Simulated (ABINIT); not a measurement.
# A GW chain in ABINIT: BeSe (F-43m), part 2 of 3

How does a plane-wave GW calculation on BeSe (F-43m) run from the first input to the gap?

ABINIT 10.8.3; PBE and many-body steps on it, plane waves. Known limits of the many-body steps: not at the basis limit; exchange with frozen shells missing; no spin-orbit coupling; coarse k mesh.

So far. Step 2 (Ground state): The gap is indirect, with the least direct gap 2.16 eV higher.

The database entry behind the starting cell differs from later determinations by our own check (about 1.3 % short), so it need not match the best structure at ambient conditions.

### Step 3. Bands along the symmetry lines

Level of this step: DFT, PBE, plane waves, norm-conserving pseudopotentials (ABINIT).

The cheap functional maps the bands first; the places of the edges decide which points the dearer methods must see.

File run.abi:

```
acell 3*1.0 Angstrom
rprim 
  -0.000000000000 2.535000000000 2.535000000000
  2.535000000000 0.000000000000 2.535000000000
  2.535000000000 2.535000000000 -0.000000000000
ntypat 2
znucl 4 34
natom 2
typat 1 2
xred 
  0.000000000000 0.000000000000 0.000000000000
  0.250000000000 0.250000000000 0.250000000000
pp_dirpath "pseudos"
pseudos "Be.upf, Se.upf"
ecut 39
iscf -2
irdden 1
kptopt 0
nkpt 50
kpt 
  0.00000000 0.00000000 0.00000000
  -0.06250000 -0.06250000 0.00000000
  -0.12500000 -0.12500000 0.00000000
  -0.18750000 -0.18750000 0.00000000
  -0.25000000 -0.25000000 0.00000000
  -0.31250000 -0.31250000 0.00000000
  -0.37500000 -0.37500000 0.00000000
  -0.43750000 -0.43750000 0.00000000
  -0.50000000 -0.50000000 0.00000000
  -0.48437500 -0.48437500 0.03125000
  -0.46875000 -0.46875000 0.06250000
  -0.45312500 -0.45312500 0.09375000
  -0.43750000 -0.43750000 0.12500000
  -0.42187500 -0.42187500 0.15625000
  -0.40625000 -0.40625000 0.18750000
  -0.39062500 -0.39062500 0.21875000
  -0.37500000 -0.37500000 0.25000000
  -0.37500000 0.00000000 0.37500000
  -0.32812500 0.00000000 0.32812500
  -0.28125000 0.00000000 0.28125000
  -0.23437500 0.00000000 0.23437500
  -0.18750000 0.00000000 0.18750000
  -0.14062500 0.00000000 0.14062500
  -0.09375000 0.00000000 0.09375000
  -0.04687500 0.00000000 0.04687500
  0.00000000 0.00000000 0.00000000
  0.00000000 0.00000000 0.06250000
  0.00000000 0.00000000 0.12500000
  0.00000000 0.00000000 0.18750000
  0.00000000 0.00000000 0.25000000
  0.00000000 0.00000000 0.31250000
  0.00000000 0.00000000 0.37500000
  0.00000000 0.00000000 0.43750000
  0.00000000 0.00000000 0.50000000
  -0.06250000 -0.03125000 0.46875000
  -0.12500000 -0.06250000 0.43750000
  -0.18750000 -0.09375000 0.40625000
  -0.25000000 -0.12500000 0.37500000
  -0.31250000 -0.15625000 0.34375000
  -0.37500000 -0.18750000 0.31250000
  -0.43750000 -0.21875000 0.28125000
  -0.50000000 -0.25000000 0.25000000
  -0.50000000 -0.28125000 0.21875000
  -0.50000000 -0.31250000 0.18750000
  -0.50000000 -0.34375000 0.15625000
  -0.50000000 -0.37500000 0.12500000
  -0.50000000 -0.40625000 0.09375000
  -0.50000000 -0.43750000 0.06250000
  -0.50000000 -0.46875000 0.03125000
  -0.50000000 -0.50000000 0.00000000
istwfk *1
nband 17
nbdbuf 2
tolwfr 1e-08
nstep 40
prtwf 0
prtvol 0
indata_prefix "in"
outdata_prefix "out"
tmpdata_prefix "tmp"
```

Launch:

```sh
$ OMP_NUM_THREADS=1 mpirun -n 4 abinit run.abi > log
```

Numbers of over 12 decimals in the logs are rounded to 6 here.

The log of the run:

```text
.Version 10.8.3 of ABINIT. v10.8.2 released Aug 2026.

 Symmetries : space group F-4 3 m (#216); Bravais cF (face-center cubic)
[... echo of the input left out ...]
== DATASET  1 ==================================================================
-   mpi_nproc: 4, omp_nthreads: 1 (-1 if OMP is not activated)

--- !DatasetInfo
iteration_state: {dtset: 1, }
dimensions: {natom: 2, nkpt: 50, mband: 17, nsppol: 1, nspinor: 1, nspden: 1, mpw: 2637, }
cutoff_energies: {ecut:  39.0, pawecutdg:  -1.0, }
electrons: {nelect:   2.00000000E+01, charge:   0.00000000E+00, occopt:   1.00000000E+00, tsmear:   1.00000000E-02, }

 Real(R)+Recip(G) space primitive vectors, cartesian coordinates (Bohr,Bohr^-1):
 R(1)=  0.0000000  4.7904557  4.7904557  G(1)= -0.1043742  0.1043742  0.1043742
 R(2)=  4.7904557  0.0000000  4.7904557  G(2)=  0.1043742 -0.1043742  0.1043742
 R(3)=  4.7904557  4.7904557  0.0000000  G(3)=  0.1043742  0.1043742 -0.1043742
 Unit cell volume ucvol=  2.1986722E+02 bohr^3
 Angles (23,13,12)=  6.00000000E+01  6.00000000E+01  6.00000000E+01 degrees

 getcut: wavevector=  0.0000  0.0000  0.0000  ngfft=  40  40  40
         ecut(hartree)=     39.000   => boxcut(ratio)=   2.10025

--- Pseudopotential description ------------------------------------------------
- Be Generated using ONCVPSP code by D. R. Hamann
-  4.00000   4.00000  171031                  znucl, zion, pspdat
12 -101130 1 -1 1358                          pspcod,pspxc,lmax,lloc,mmax
     nproj     2     2     0
  pspatm : epsatm=    3.09777737
         --- l  ekb(1:nproj) -->
             0   -6.963791   -2.566656
             1   -2.597416   -0.573818
 pspatm: atomic psp has been read  and splines computed

- Se Generated using ONCVPSP code by D. R. Hamann
- 34.00000  16.00000  171031                  znucl, zion, pspdat
12 -101130 2 -1 1214                          pspcod,pspxc,lmax,lloc,mmax
     nproj     2     2     2
  pspatm : epsatm=   29.53331881
         --- l  ekb(1:nproj) -->
             0    8.980642    1.012006
[...]
pspatm: atomic psp has been read  and splines computed

--------------------------------------------------------------------------------

================================================================================
 prteigrs : about to open file out_EIG
 Non-SCF case, kpt    1 (  0.00000  0.00000  0.00000), residuals and eigenvalues=
  3.15E-09  8.97E-10  1.87E-09  5.22E-09  3.07E-09  4.83E-09  3.47E-09  1.43E-09
  2.21E-09  3.03E-09  2.36E-09  2.90E-09  4.57E-09  8.71E-09  3.71E-09  9.73E-09
  1.09E-07
 -3.5087E+00 -1.5711E+00 -1.5711E+00 -1.5711E+00 -1.5708E+00 -1.5708E+00
 -3.6727E-01  1.5048E-01  1.5048E-01  1.5048E-01  3.2313E-01  3.3511E-01
  3.3511E-01  3.3511E-01  6.0338E-01  6.1793E-01  6.1793E-01
 Non-SCF case, kpt    2 ( -0.06250 -0.06250  0.00000), residuals and eigenvalues=
[...]
Non-SCF case, kpt    3 ( -0.12500 -0.12500  0.00000), residuals and eigenvalues=
[...]
1.61E-05
[...]
3.7267E-01  3.7267E-01  5.2667E-01  6.3042E-01  6.3131E-01
[...]
Non-SCF case, kpt   49 ( -0.50000 -0.46875  0.03125), residuals and eigenvalues=
[...]
5.9091E-01  5.9246E-01  7.0194E-01  7.0334E-01  7.5878E-01
 Non-SCF case, kpt   50 ( -0.50000 -0.50000  0.00000), residuals and eigenvalues=
[...]
-3.5087E+00 -1.5711E+00 -1.5710E+00 -1.5710E+00 -1.5708E+00 -1.5708E+00
 -2.9557E-01 -4.4283E-02  4.7209E-02  4.7209E-02  2.4369E-01  3.0482E-01
  5.9517E-01  5.9517E-01  7.0882E-01  7.1081E-01  7.6549E-01

--- !ResultsGS
iteration_state: {dtset: 1, }
comment   : Summary of ground state results
lattice_vectors:
- [ -0.0000000,   4.7904557,   4.7904557, ]
- [  4.7904557,   0.0000000,   4.7904557, ]
- [  4.7904557,   4.7904557,  -0.0000000, ]
lattice_lengths: [   6.77473,    6.77473,    6.77473, ]
lattice_angles: [ 60.000,  60.000,  60.000, ] # degrees, (23, 13, 12)
lattice_volume:   2.1986722E+02
convergence: {deltae:  0.000E+00, res2:  0.000E+00, residm:  9.963E-09, diffor:  0.000E+00, }
etotal    :  -1.35248268E+02
entropy   :   0.00000000E+00
fermie    :   1.50479121E-01
cartesian_stress_tensor: null
pressure_GPa: null
xred      :
- [  0.0000E+00,   0.0000E+00,   0.0000E+00, Be]
- [  2.5000E-01,   2.5000E-01,   2.5000E-01, Se]
cartesian_forces: null
force_length_stats: {min: null, max: null, mean: null, }

 Integrated electronic density in atomic spheres:
 ------------------------------------------------
 Atom  Sphere_radius  Integrated_density
[...]
================================================================================

 ----iterations are completed or convergence reached----

 Mean square residual over all n,k,spin=   44.974E-10; max=  99.628E-10
 reduced coordinates (array xred) for    2 atoms
       0.000000000000      0.000000000000      0.000000000000
       0.250000000000      0.250000000000      0.250000000000

 cartesian coordinates (angstrom) at end:
    1      0.000000     0.000000     0.000000
    2      1.267500     1.267500     1.267500
 length scales=  1.889726125908  1.889726125908  1.889726125908 bohr
              =  1.000000000000  1.000000000000  1.000000000000 angstroms
 prteigrs : about to open file out_EIG
 Eigenvalues (hartree) for nkpt=  50  k points:
 kpt#   1, nband= 17, wtk=  1.00000, kpt=  0.0000  0.0000  0.0000 (reduced coord)
[...]
kpt#   2, nband= 17, wtk=  1.00000, kpt= -0.0625 -0.0625  0.0000 (reduced coord)
[...]
kpt#   3, nband= 17, wtk=  1.00000, kpt= -0.1250 -0.1250  0.0000 (reduced coord)
[...]
kpt#  49, nband= 17, wtk=  1.00000, kpt= -0.5000 -0.4687  0.0313 (reduced coord)
[...]
0.75878
 kpt#  50, nband= 17, wtk=  1.00000, kpt= -0.5000 -0.5000  0.0000 (reduced coord)
  -3.50872   -1.57110   -1.57101   -1.57101   -1.57083   -1.57077   -0.29557   -0.04428
   0.04721    0.04721    0.24369    0.30482    0.59517    0.59517    0.70882    0.71081
   0.76549

== END DATASET(S) ==============================================================
================================================================================

 -outvars: echo values of variables after computation  --------
            nband          17
             nkpt          50
          spgroup         216
 [... the other variables as echoed above ...]

 Calculation completed.
```

Wall time 10 s (4 MPI ranks of Arm Neoverse V1, shared host); peak memory 0.27 GiB; 42 s of CPU time.

This step gave:

```yaml
gap: 2.536 eV
k_of_the_valence_top: 0, 0, 0
k_of_the_conduction_bottom: -0.5, -0.5, 0
least_direct_gap: 4.698 eV
```

The gap is 2.536 eV, as in the run before at this level.

The electronic bands at the labelled points (eV, zero at the top of the highest filled band):

| point | band 7 | band 8 | band 9 | band 10 | band 11 | band 12 | band 13 | band 14 |
| --- | --- | --- | --- | --- | --- | --- | --- | --- |
| Γ | -14.09 | 0.00 | 0.00 | 0.00 | 4.70 | 5.02 | 5.02 | 5.02 |
| X | -12.14 | -5.30 | -2.81 | -2.81 | 2.54 | 4.20 | 12.10 | 12.10 |
| U | -12.15 | -4.85 | -4.26 | -2.35 | 3.72 | 6.93 | 9.95 | 10.39 |
| jump to K | -12.15 | -4.85 | -4.26 | -2.35 | 3.72 | 6.93 | 9.95 | 10.39 |
| Γ | -14.09 | 0.00 | 0.00 | 0.00 | 4.70 | 5.02 | 5.02 | 5.02 |
| L | -12.64 | -5.98 | -1.14 | -1.14 | 4.51 | 6.00 | 6.00 | 10.15 |
| W | -12.10 | -4.58 | -4.03 | -3.50 | 6.20 | 7.30 | 7.40 | 8.30 |
| X | -12.14 | -5.30 | -2.81 | -2.81 | 2.54 | 4.20 | 12.10 | 12.10 |

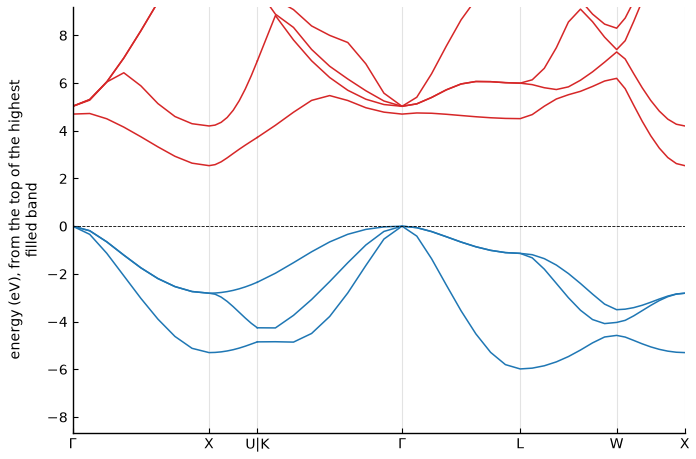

Electronic bands along the path; lines of filled and empty bands in two colours.

### Step 4. Empty states on the mesh, 4×4×4 mesh, 32 bands

The sums over transitions need many empty states on a uniform mesh; this step solves for them.

File run.abi:

```
acell 3*1.0 Angstrom
rprim 
  -0.000000000000 2.535000000000 2.535000000000
  2.535000000000 0.000000000000 2.535000000000
  2.535000000000 2.535000000000 -0.000000000000
ntypat 2
znucl 4 34
natom 2
typat 1 2
xred 
  0.000000000000 0.000000000000 0.000000000000
  0.250000000000 0.250000000000 0.250000000000
pp_dirpath "pseudos"
pseudos "Be.upf, Se.upf"
ecut 39
ngkpt 4 4 4
nshiftk 1
shiftk 0 0 0
kptopt 1
chksymbreak 0
iscf -2
irdden 1
istwfk *1
nband 32
nbdbuf 4
tolwfr 1e-09
nstep 60
prtvol 0
indata_prefix "in"
outdata_prefix "out"
tmpdata_prefix "tmp"
```

The log of the run:

```text
.Version 10.8.3 of ABINIT. v10.8.2 released Aug 2026.

 Symmetries : space group F-4 3 m (#216); Bravais cF (face-center cubic)
[... echo of the input left out ...]
== DATASET  1 ==================================================================
-   mpi_nproc: 4, omp_nthreads: 1 (-1 if OMP is not activated)

--- !DatasetInfo
iteration_state: {dtset: 1, }
dimensions: {natom: 2, nkpt: 8, mband: 32, nsppol: 1, nspinor: 1, nspden: 1, mpw: 2637, }
cutoff_energies: {ecut:  39.0, pawecutdg:  -1.0, }
electrons: {nelect:   2.00000000E+01, charge:   0.00000000E+00, occopt:   1.00000000E+00, tsmear:   1.00000000E-02, }

 Real(R)+Recip(G) space primitive vectors, cartesian coordinates (Bohr,Bohr^-1):
 R(1)=  0.0000000  4.7904557  4.7904557  G(1)= -0.1043742  0.1043742  0.1043742
 R(2)=  4.7904557  0.0000000  4.7904557  G(2)=  0.1043742 -0.1043742  0.1043742
 R(3)=  4.7904557  4.7904557  0.0000000  G(3)=  0.1043742  0.1043742 -0.1043742
 Unit cell volume ucvol=  2.1986722E+02 bohr^3
 Angles (23,13,12)=  6.00000000E+01  6.00000000E+01  6.00000000E+01 degrees

 getcut: wavevector=  0.0000  0.0000  0.0000  ngfft=  40  40  40
         ecut(hartree)=     39.000   => boxcut(ratio)=   2.10025

--- Pseudopotential description ------------------------------------------------
- Be Generated using ONCVPSP code by D. R. Hamann
-  4.00000   4.00000  171031                  znucl, zion, pspdat
12 -101130 1 -1 1358                          pspcod,pspxc,lmax,lloc,mmax
     nproj     2     2     0
  pspatm : epsatm=    3.09777737
         --- l  ekb(1:nproj) -->
             0   -6.963791   -2.566656
             1   -2.597416   -0.573818
 pspatm: atomic psp has been read  and splines computed

- Se Generated using ONCVPSP code by D. R. Hamann
- 34.00000  16.00000  171031                  znucl, zion, pspdat
12 -101130 2 -1 1214                          pspcod,pspxc,lmax,lloc,mmax
     nproj     2     2     2
  pspatm : epsatm=   29.53331881
         --- l  ekb(1:nproj) -->
             0    8.980642    1.012006
[...]
pspatm: atomic psp has been read  and splines computed

--------------------------------------------------------------------------------

================================================================================
 prteigrs : about to open file out_EIG
 Non-SCF case, kpt    1 (  0.00000  0.00000  0.00000), residuals and eigenvalues=
  3.27E-10  5.79E-10  5.01E-10  5.18E-10  2.55E-10  4.01E-10  8.87E-11  2.00E-10
  2.85E-10  3.11E-10  2.03E-10  7.78E-11  1.97E-10  4.93E-10  2.69E-10  7.85E-11
  7.73E-10  4.70E-11  1.02E-10  4.98E-10  2.76E-10  4.15E-10  9.49E-10  9.03E-10
[...]
-3.5087E+00 -1.5711E+00 -1.5711E+00 -1.5711E+00 -1.5708E+00 -1.5708E+00
 -3.6727E-01  1.5048E-01  1.5048E-01  1.5048E-01  3.2313E-01  3.3511E-01
  3.3511E-01  3.3511E-01  6.0338E-01  6.1793E-01  6.1793E-01  6.9316E-01
  6.9316E-01  6.9316E-01  8.5653E-01  1.2109E+00  1.2109E+00  1.2109E+00
  1.3749E+00  1.3749E+00  1.3749E+00  1.4392E+00  1.4392E+00  1.4422E+00
  1.4422E+00  1.4422E+00
 prteigrs : prtvol=0 or 1, do not print more k-points.

--- !ResultsGS
iteration_state: {dtset: 1, }
comment   : Summary of ground state results
lattice_vectors:
- [ -0.0000000,   4.7904557,   4.7904557, ]
- [  4.7904557,   0.0000000,   4.7904557, ]
- [  4.7904557,   4.7904557,  -0.0000000, ]
lattice_lengths: [   6.77473,    6.77473,    6.77473, ]
lattice_angles: [ 60.000,  60.000,  60.000, ] # degrees, (23, 13, 12)
lattice_volume:   2.1986722E+02
convergence: {deltae:  0.000E+00, res2:  0.000E+00, residm:  9.951E-10, diffor:  0.000E+00, }
etotal    :  -1.35248268E+02
entropy   :   0.00000000E+00
fermie    :   1.50479121E-01
cartesian_stress_tensor: null
pressure_GPa: null
xred      :
- [  0.0000E+00,   0.0000E+00,   0.0000E+00, Be]
- [  2.5000E-01,   2.5000E-01,   2.5000E-01, Se]
cartesian_forces: null
force_length_stats: {min: null, max: null, mean: null, }

 Integrated electronic density in atomic spheres:
 ------------------------------------------------
 Atom  Sphere_radius  Integrated_density
[...]
================================================================================

 ----iterations are completed or convergence reached----

 Mean square residual over all n,k,spin=   45.135E-11; max=  99.510E-11
 reduced coordinates (array xred) for    2 atoms
       0.000000000000      0.000000000000      0.000000000000
       0.250000000000      0.250000000000      0.250000000000

 cartesian coordinates (angstrom) at end:
    1      0.000000     0.000000     0.000000
    2      1.267500     1.267500     1.267500
 length scales=  1.889726125908  1.889726125908  1.889726125908 bohr
              =  1.000000000000  1.000000000000  1.000000000000 angstroms
 prteigrs : about to open file out_EIG
 Eigenvalues (hartree) for nkpt=   8  k points:
 kpt#   1, nband= 32, wtk=  0.01563, kpt=  0.0000  0.0000  0.0000 (reduced coord)
[...]
0.61793    0.69316    0.69316    0.69316    0.85653    1.21086    1.21086    1.21086
   1.37494    1.37494    1.37494    1.43915    1.43915    1.44220    1.44220    1.44220
 prteigrs : prtvol=0 or 1, do not print more k-points.

== END DATASET(S) ==============================================================
================================================================================

 -outvars: echo values of variables after computation  --------
            nband          32
             nkpt           8
          spgroup         216
 [... the other variables as echoed above ...]

 Calculation completed.
```

Run time: 4.9 s. Hardware: 4 MPI ranks; peak memory 0.25 GiB.

Numbers from this step:

```
gap                                                           : 2.536 eV
k of the valence top                                          : 0, 0, 0
k of the conduction bottom                                    : 0.5, 0.5, 0
least direct gap                                              : 4.698 eV
k points computed                                             : 8
lowest point of the top converged band, above the valence top : 28.72 eV
```

On this mesh the gap is 2.536 eV.

### Step 5. Screening, 4×4×4 mesh, 28 bands, screening to 87.1 eV

The RPA dielectric matrix is built and inverted for each q.

This step: RPA screening on PBE, plane waves, norm-conserving pseudopotentials.

Changes to run.abi since step 4:

```diff
@@ -20,10 +20,11 @@
 chksymbreak 0
-iscf -2
-irdden 1
 istwfk *1
-nband 32
-nbdbuf 4
-tolwfr 1e-09
-nstep 60
-prtvol 0
+occopt 1
+irdwfk 1
+optdriver 3
+nband 28
+ecuteps 3.2
+inclvkb 2
+awtr 1
+symchi 1
 indata_prefix "in"
```

The log of the run:

```text
.Version 10.8.3 of ABINIT. v10.8.2 released Aug 2026.

 Symmetries : space group F-4 3 m (#216); Bravais cF (face-center cubic)
[... echo of the input left out ...]
== DATASET  1 ==================================================================
-   mpi_nproc: 4, omp_nthreads: 1 (-1 if OMP is not activated)

--- !DatasetInfo
iteration_state: {dtset: 1, }
dimensions: {natom: 2, nkpt: 8, mband: 28, nsppol: 1, nspinor: 1, nspden: 1, mpw: 2637, }
cutoff_energies: {ecut:  39.0, pawecutdg:  -1.0, }
electrons: {nelect:   2.00000000E+01, charge:   0.00000000E+00, occopt:   1.00000000E+00, tsmear:   1.00000000E-02, }

 SCREENING: Calculation of the susceptibility and dielectric matrices

 Based on a program developped by R.W. Godby, V. Olevano, G. Onida, and L. Reining.
 Incorporated in ABINIT by V. Olevano, G.-M. Rignanese, and M. Torrent.
.Using double precision arithmetic ; gwpc =  8

[... cell and pseudopotentials left out ...]
--------------------------------------------------------------------------------

 ==== K-mesh for the wavefunctions ====
 Number of points in the irreducible wedge :     8
[... list of points left out ...]
 Together with 24 symmetry operations and time-reversal symmetry
 yields    64 points in the full Brillouin Zone.

 ==== Q-mesh for the screening function ====
 Number of points in the irreducible wedge :     8
[... list of points left out ...]
 Together with 24 symmetry operations and time-reversal symmetry
 yields    64 points in the full Brillouin Zone.

 setmesh: FFT mesh size selected  =    24x   24x   24
          total number of points  =        13824

 vcoul_init : cutoff-mode = AUXILIARY_FUNCTION
 q-points for optical limit:   1
     1)      0.000010    0.000020    0.000030

- screening: taking advantage of time-reversal symmetry
- Maximum band index for partially occupied states nbvw = 10
- Remaining bands to be divided among processors   nbcw = 18
- Number of bands treated by each node ~4

 Number of electrons calculated from density =   20.0000; Expected =   20.0000
 average of density, n =  0.090964
 r_s =    1.3794
 omega_plasma =   29.0931 [eV]

 calculating chi0 at frequencies [eV] :
  1    0.000000E+00    0.000000E+00
  2    0.000000E+00    2.909312E+01

--------------------------------------------------------------------------------
  q-point number  1        q = ( 0.000000, 0.000000, 0.000000) [r.l.u.]
--------------------------------------------------------------------------------
[... chi0 elements left out ...]
 For q-point:  0.000010 0.000020 0.000030
  dielectric constant =   6.9138
  dielectric constant without local fields =   7.8941

  Average fulfillment of the sum rule on Im[epsilon] for q-point    1 :     27.89  [%]
[... wings left out ...]
  q-point number  2        q = ( 0.250000, 0.000000, 0.000000) [r.l.u.]
--------------------------------------------------------------------------------
[... chi0 elements left out ...]
  Average fulfillment of the sum rule on Im[epsilon] for q-point    2 :     43.44  [%]

 [... 6 further q-points ...]
```

The job ended after 4.5 s (4 MPI ranks; peak memory 0.39 GiB; 18 s of CPU time).

Numbers from this step:

* ε∞ with local fields, on this mesh, along the program's q direction: 6.914
* the same without local fields: 7.894
* plasma frequency: 29.09 eV
* plane waves in the screening matrix: 59

Local fields lower ε∞ by 12 %. On a Γ-centred mesh this coarse the value itself is usually too large, while a short band sum pulls it down.

(Continued in part 3 of 3.)

[Paths, hosts, dates, memory and timing lines, banners, echoed tables and standing remarks are left out of the program output.]

[Logs are printed without paths, hosts, clocks, repeated set-up lines and the standing remarks that a program may print on its own settings, such as how far it seeks lower states.]

[Runs of the session that timed out or met a known fault of the program may be left out.]

[Hosts, paths, dates, database ids (printed as entryN), source tags and the programs' standing remarks are cut or masked in the printed files.]

[G0W0 gaps are taken among the corrected bands and points alone; a level outside them can change the order at an edge.]

[Where the unnamed code stands beside ABINIT at settings called matched, ABINIT's density can come from a denser mesh and the files from another edition; pairs whose starting gaps differed by over 0.03 eV were left out, so agreement reads better than it is.]
